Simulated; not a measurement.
# CO (singlet): correlated methods under varied settings

Aim: run CO (singlet) at one geometry under a spread of methods and options, and see what each costs and gives.

Method: the settings change from run to run; program: unnamed code, Gaussian basis.

10 further runs of the same task are left out: 4 that didn't finish, 6 set aside as unsound or not needed. Runs told in other sessions of the task aren't counted.

## (1) The system

The geometry is a PBE0/def2-TZVP stationary point (not a proven minimum) of the parent state, kept for this charge and spin.

2 atoms, charge 0, spin multiplicity 1.

Atoms are counted from 1 here; the program's logs count them from 0.

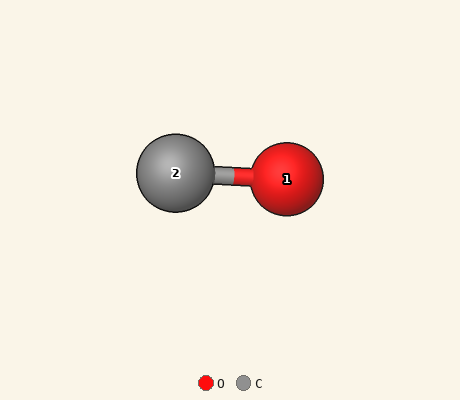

The structure; oxygen red, carbon grey; atoms are numbered from 1 in the order of the file.

## (2) CCSD on RHF/6-31G

in.yaml

```yaml
crystal:
  periodic: [false, false, false]
  atoms:
    - {symbol: O, position_ang: [0.000000, 0.000000, 0.000000]}
    - {symbol: C, position_ang: [0.000000, 0.000000, 1.195530]}
basis:
  gaussian: {orbitals: 6-31G}
magnetization: {spin_polarized: false}
correlation: {method: ccsd, electrons: outside_noble_gas}
accuracy: high
```

Launch:

```console
dft run in.yaml --threads 1 --pin off --events-out ev --progress --plain --max-ram 2393MiB
```

The log of the run (excerpt; [...] marks lines left out):

```text
Functional definition: HF
  name "HF"
  cite "Fock, Z. Phys. 61, 126 (1930) doi:10.1007/BF01340294"
  parent pbe
[...]
356 factors; integrals over basis functions are off by at most 2.4e-9 eV
[...]
mean field -3065.59130453 eV, -112.6584025091 hartree, gradient 1.7e-8 eV, S^2 0.000000; 0 other end points of the search recorded, 0 dependent functions left out
2 core orbitals not correlated: weight in the atoms' cores, before any rotation towards them, 1.000 or more for the frozen orbitals, at most 0.000 for the correlated occupied ones
reference -3065.59130453 eV, -112.6584025091 hartree; 5, 5 occupied and 11, 11 virtual orbitals, 356 factors
second order -6.06004078 eV of doubles, -0.00000000 eV of singles
cycle   1  -5.42208318 eV  change    6.4e-1 eV  update   1.3e-1
[...]
cycle  19  -5.88866728 eV  change  -8.1e-10 eV  update  5.2e-10
Total energy: -3071.47997181 eV, -112.8748070400 hartree
```

It took 0.21 s on 1 thread of Arm Neoverse V1, shared host.

From the report: correlation -5.8887 eV; T1 0.026; largest double amplitude 0.09.

## (3) CCSDT(Q)/B/cc-pVDZ

in.yaml

```yaml
crystal:
  periodic: [false, false, false]
  atoms:
    - {symbol: O, position_ang: [0.000000, 0.000000, 0.000000]}
    - {symbol: C, position_ang: [0.000000, 0.000000, 1.195530]}
basis:
  gaussian: {orbitals: cc-pVDZ}
magnetization: {spin_polarized: true, initial_magnetization: 0}
hamiltonian: {xc: {name: PBE0}}
correlation: {method: ccsdt_q_b, electrons: outside_noble_gas}
```

The command is unchanged.

The log of the run (excerpt; [...] marks lines left out):

```text
Functional definition: PBE0
  name "PBE0"
  cite "Adamo & Barone, J. Chem. Phys. 110, 6158 (1999) doi:10.1063/1.478522"
  cite "Perdew, Burke & Ernzerhof, Phys. Rev. Lett. 77, 3865 (1996) doi:10.1103/PhysRevLett.77.3865"
  parent pbe
[...]
470 factors; integrals over basis functions are off by at most 1.4e-7 eV
[...]
mean field -3079.93050796 eV, -113.1853585156 hartree, gradient 2.2e-6 eV, S^2 0.000000; 0 other end points of the search recorded, 0 dependent functions left out
2 core orbitals not correlated: weight in the atoms' cores, before any rotation towards them, 1.000 or more for the frozen orbitals, at most 0.000 for the correlated occupied ones
reference -3067.38553908 eV, -112.7243394127 hartree; 5, 5 occupied and 21, 21 virtual orbitals, 470 factors
second order -8.59079467 eV of doubles, -0.20436370 eV of singles
cycle   1  -7.93172647 eV  change    8.5e-1 eV  update   1.4e-1
[...]
cycle  12  -8.84769198 eV  change   -4.1e-8 eV  update   9.9e-7
perturbative correction -0.04324907 eV, -0.0015893739 hartree
Total energy: -3076.27648013 eV, -113.0510754696 hartree
```

It took 6 s on 1 thread of Arm Neoverse V1, shared host.

From the report: ⟨S²⟩ of the determinant 0.000 (pure singlet: 0.00); correlation -8.8909 eV; T1 0.005; largest double amplitude 0.09. The orbitals are Kohn-Sham ones, so correlation energy and T1 don't compare with those on Hartree-Fock orbitals.

## (4) CCSDTQ on RHF/STO-3G

in.yaml

```yaml
crystal:
  periodic: [false, false, false]
  atoms:
    - {symbol: O, position_ang: [0.000000, 0.000000, 0.000000]}
    - {symbol: C, position_ang: [0.000000, 0.000000, 1.195530]}
basis:
  gaussian: {orbitals: STO-3G}
magnetization: {spin_polarized: false}
correlation: {method: ccsdtq, electrons: valence}
```

Same command.

The log of the run (excerpt; [...] marks lines left out):

```text
Functional definition: HF
  name "HF"
  cite "Fock, Z. Phys. 61, 126 (1930) doi:10.1007/BF01340294"
  parent pbe
[...]
149 factors; integrals over basis functions are off by at most 4.0e-8 eV
[...]
mean field -3026.42585158 eV, -111.2190986604 hartree, gradient 2.1e-6 eV, S^2 0.000000; 0 other end points of the search recorded, 0 dependent functions left out
2 core orbitals not correlated: weight in the atoms' cores, before any rotation towards them, 1.000 or more for the frozen orbitals, at most 0.000 for the correlated occupied ones
reference -3026.42585158 eV, -111.2190986604 hartree; 5, 5 occupied and 3, 3 virtual orbitals, 149 factors
second order -3.92654012 eV of doubles, -0.00000000 eV of singles
cycle   1  -3.53054019 eV  change    4.0e-1 eV  update   1.4e-1
[...]
cycle  12  -4.17202619 eV  change    3.1e-7 eV  update   6.9e-7
Total energy: -3030.59787777 eV, -111.3724177949 hartree
```

Wall time 1.3 s (1 thread of Arm Neoverse V1, shared host).

From the report: correlation -4.1720 eV; T1 0.019; largest double amplitude 0.13.

## (5) CISD/6-31G

in.yaml

```yaml
crystal:
  periodic: [false, false, false]
  atoms:
    - {symbol: O, position_ang: [0.000000, 0.000000, 0.000000]}
    - {symbol: C, position_ang: [0.000000, 0.000000, 1.195530]}
basis:
  gaussian: {orbitals: 6-31G}
hamiltonian: {pseudopotentials: {relativity: none}}
correlation: {active_space: {ras: {orbitals: [5, 0, 11], electrons: 10, max_holes: 2, max_particles: 2}, fixed_orbitals: true}}
accuracy: high
output: {forces: true}
```

Launched as before.

The log of the run (excerpt; [...] marks lines left out):

```text
Functional definition: HF
  name "HF"
  cite "Fock, Z. Phys. 61, 126 (1930) doi:10.1007/BF01340294"
  parent pbe
[...]
356 factors; integrals over basis functions are off by at most 2.4e-9 eV
[...]
mean field -3065.59130453 eV, -112.6584025091 hartree, gradient 1.7e-8 eV, S^2 0.000000; 0 other end points of the search recorded, 0 dependent functions left out
reference -3065.59130453 eV, -112.6584025091 hartree; 7, 7 occupied and 11, 11 virtual orbitals, 356 factors
state -3071.10504916 eV, -112.8610288868 hartree
[...]
Total energy: -3071.10504916 eV, -112.8610288868 hartree
Atom 0 at     0.000000     0.000000     0.000000 Å, force    -0.000000     0.000000     3.602252 eV/Å
Atom 1 at     0.000000     0.000000     1.195530 Å, force     0.000000    -0.000000    -3.602252 eV/Å
Dipole moment:     0.000000     0.000000     0.075558 e Å
```

Run time: 0.39 s. Hardware: 1 thread of Arm Neoverse V1, shared host.

From the report: 1,206 determinants.

## (6) CCSDT(Q)/B on UHF/6-31G

in.yaml

```yaml
crystal:
  periodic: [false, false, false]
  atoms:
    - {symbol: O, position_ang: [0.000000, 0.000000, 0.000000]}
    - {symbol: C, position_ang: [0.000000, 0.000000, 1.195530]}
basis:
  gaussian: {orbitals: 6-31G, point_charges: [{charge: -0.50, position_ang: [3.264, -0.648, -0.045]}]}
magnetization: {spin_polarized: true, initial_magnetization: 0}
correlation: {method: ccsdt_q_b, electrons: outside_noble_gas}
output: {forces: true}
```

Same command.

The log of the run (excerpt; [...] marks lines left out):

```text
Functional definition: HF
  name "HF"
  cite "Fock, Z. Phys. 61, 126 (1930) doi:10.1007/BF01340294"
  parent pbe
[...]
342 factors; integrals over basis functions are off by at most 3.5e-8 eV
[...]
mean field -3065.62262242 eV, -112.6595534202 hartree, gradient 9.6e-6 eV, S^2 0.000000; 0 other end points of the search recorded, 0 dependent functions left out
2 core orbitals not correlated: weight in the atoms' cores, before any rotation towards them, 1.000 or more for the frozen orbitals, at most 0.000 for the correlated occupied ones
reference -3065.62262242 eV, -112.6595534202 hartree; 5, 5 occupied and 11, 11 virtual orbitals, 342 factors
second order -6.08286788 eV of doubles, -0.00000000 eV of singles
cycle   1  -5.43303768 eV  change    6.5e-1 eV  update   1.4e-1
[...]
cycle  14  -6.19235759 eV  change   -9.7e-8 eV  update   3.0e-7
perturbative correction -0.01821143 eV, -0.0006692577 hartree
[...]
Total energy: -3071.83319144 eV, -112.8877876221 hartree
Atom 0 at     0.000000     0.000000     0.000000 Å, force    -0.065240     0.012952     2.283351 eV/Å
Atom 1 at     0.000000     0.000000     1.195530 Å, force     0.101853    -0.020221    -2.321162 eV/Å
Dipole moment:     0.040177    -0.007976     0.028595 e Å
```

Wall time 11 s (1 thread of Arm Neoverse V1, shared host).

From the report: ⟨S²⟩ of the determinant 0.000 (pure singlet: 0.00); correlation -6.2106 eV; T1 0.022; largest double amplitude 0.10.

## (7) The runs in one table

Where basis and cores are those of an earlier FCI/6-31G run (-3071.7927 eV), and the records show the same count of frozen orbitals and kind of state, the miss against it is given; a blank cell means that this couldn't be shown.

| level | correlated | functions | energy (eV) | from FCI (meV) | time |
| --- | --- | --- | --- | --- | --- |
| CCSD on RHF/6-31G | outside noble gas | 18 | -3071.4800 | 312.7 | 0.21 s |
| CCSDT(Q)/B/cc-pVDZ (on PBE0 orbitals) | outside noble gas | 28 | -3076.2765 |  | 6 s |
| CCSDTQ on RHF/STO-3G | valence | 10 | -3030.5979 |  | 1.3 s |
| CISD/6-31G | outside noble gas | 18 | -3071.1050 |  | 0.39 s |
| CCSDT(Q)/B on UHF/6-31G (beside a point charge) | outside noble gas | 18 | -3071.8332 |  | 11 s |

## (8) Results

| quantity | value |
| --- | --- |
| runs | 5 |
| quickest | CCSD on RHF/6-31G, 0.21 s |
| slowest | CCSDT(Q)/B on UHF/6-31G (beside a point charge), 11 s |

Total energies in different bases, with other cores or another treatment of relativity can't be set against each other. CCSDT(Q)/B on UHF/6-31G (beside a point charge) took 50 times as long as CCSD on RHF/6-31G; the jobs differ in more than the method.
